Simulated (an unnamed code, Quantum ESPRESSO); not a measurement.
Two systems, one method.

**A.** ZnSe (Stilleite), space group F-43m.

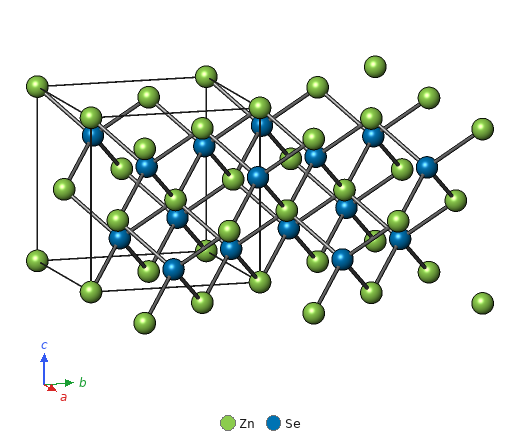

The structure (zinc green, selenium blue). Bonds to atoms that aren't drawn are left out. 2×2×1 conventional cells are drawn. Some periodic images of atoms are drawn too.

It takes space group F-43m (No. 216, cubic). Conventional cell: a = 5.566 Å, b = 5.566 Å, c = 5.566 Å, α = 90.00°, β = 90.00°, γ = 90.00°. Nearest to Zn lie 4 Se at 2.41 Å. Se has 4 Zn at 2.41 Å nearest. Farther neighbours and most contacts between anions are not listed.

```cif
data_structure
_symmetry_space_group_name_H-M 'P 1'
_symmetry_Int_Tables_number 1
_cell_length_a 3.9359
_cell_length_b 3.9359
_cell_length_c 3.9359
_cell_angle_alpha 60.000
_cell_angle_beta 60.000
_cell_angle_gamma 60.000
_cell_volume 43.11
loop_
_atom_site_label
_atom_site_type_symbol
_atom_site_fract_x
_atom_site_fract_y
_atom_site_fract_z
_atom_site_occupancy
Zn1 Zn 0.00000 0.00000 0.00000 1
Se2 Se 0.25000 0.25000 0.25000 1
```

Method: DFT LDA, scalar-relativistic, plane waves, PseudoDojo norm-conserving pseudopotentials (Quantum ESPRESSO 8.0 development, patched). Run with cutoff 86 Ry, 12×12×12 k-mesh, fixed occupations, acoustic sum rule “simple”.

**B.** BaZrO3, space group Pm-3m.

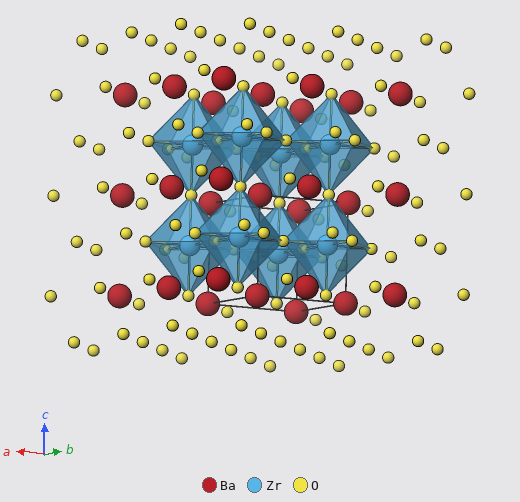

The structure (barium red, zirconium blue, oxygen yellow). 2×2×2 cells are drawn.

```
CELL_PARAMETERS angstrom
4.14954 0.00000 0.00000
0.00000 4.14954 0.00000
0.00000 0.00000 4.14954
ATOMIC_POSITIONS crystal
Ba 0.00000 0.00000 0.00000
Zr 0.50000 0.50000 0.50000
O 0.00000 0.50000 0.50000
O 0.50000 0.00000 0.50000
O 0.50000 0.50000 0.00000
```

Run with cutoff 84 Ry, 8×8×8 k-mesh, fixed occupations, acoustic sum rule “simple”.

**Figure 1.**

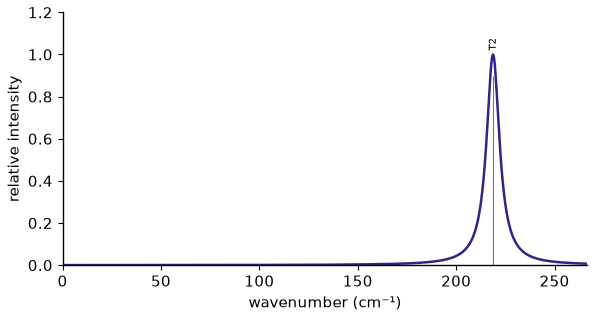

**Figure 2.**

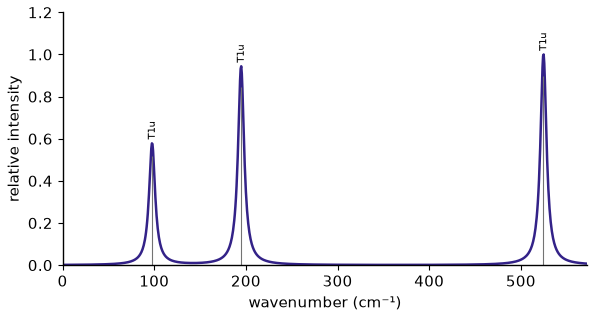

Both figures show the infrared spectrum. Which belongs to which system?

The position of the strongest line is the lowest of the two in figure 1. Light atoms and short, stiff bonds raise frequencies, and B has the lighter lightest atom (16.0 u against 65.4 u) and the shorter bonds (2.07 Å against 2.41 Å). Figure 1 is A, ZnSe (Stilleite). The strongest infrared line lies at 219 cm⁻¹ (T2). Figure 2 is B, BaZrO3. The infrared spectrum is led by the line at 525 cm⁻¹ (T1u), followed by 195 (T1u) and 98 (T1u).

Measured cost of this study's runs, whether or not they are used above (LDA), on shared hosts:

| program | run | formula | atoms | k-mesh | cutoff | hardware | wall time |
| --- | --- | --- | --- | --- | --- | --- | --- |
| Quantum ESPRESSO's pw.x | SCF | BaZrO3 | 5 | 8×8×8 | 84 Ry | 8 MPI ranks of Intel Xeon at 2.70GHz | 24 s |
| Quantum ESPRESSO's ph.x | phonons by linear response | BaZrO3 | 5 | 8×8×8 | 84 Ry | 8 MPI ranks of Intel Xeon at 2.70GHz | 25 min |
| Quantum ESPRESSO's dynmat.x | zone-centre modes, IR and Raman | BaZrO3 | 5 | 8×8×8 | 84 Ry | 1 thread of Intel Xeon at 2.70GHz | 0.7 s |
| Quantum ESPRESSO's pw.x | SCF | ZnSe | 2 | 12×12×12 | 86 Ry | 8 MPI ranks of Intel Xeon at 2.70GHz | 24 s |
| Quantum ESPRESSO's ph.x | phonons by linear response | ZnSe | 2 | 12×12×12 | 86 Ry | 8 MPI ranks of Intel Xeon at 2.70GHz | 30 min |
| Quantum ESPRESSO's dynmat.x | zone-centre modes, IR and Raman | ZnSe | 2 | 12×12×12 | 86 Ry | 1 thread of Intel Xeon at 2.70GHz | 0.69 s |

Each time is that of one step. Some steps read the files of earlier runs, which need not all be listed here.

[Host names and launcher messages were left out of these logs when they were recorded.]

[Logs are printed without paths, hosts, clocks, repeated set-up lines and the standing remarks that a program may print on its own settings, such as how far it seeks lower states.]

[Hosts, paths, dates, database ids (printed as entryN), source tags and the programs' standing remarks are cut or masked in the printed files.]
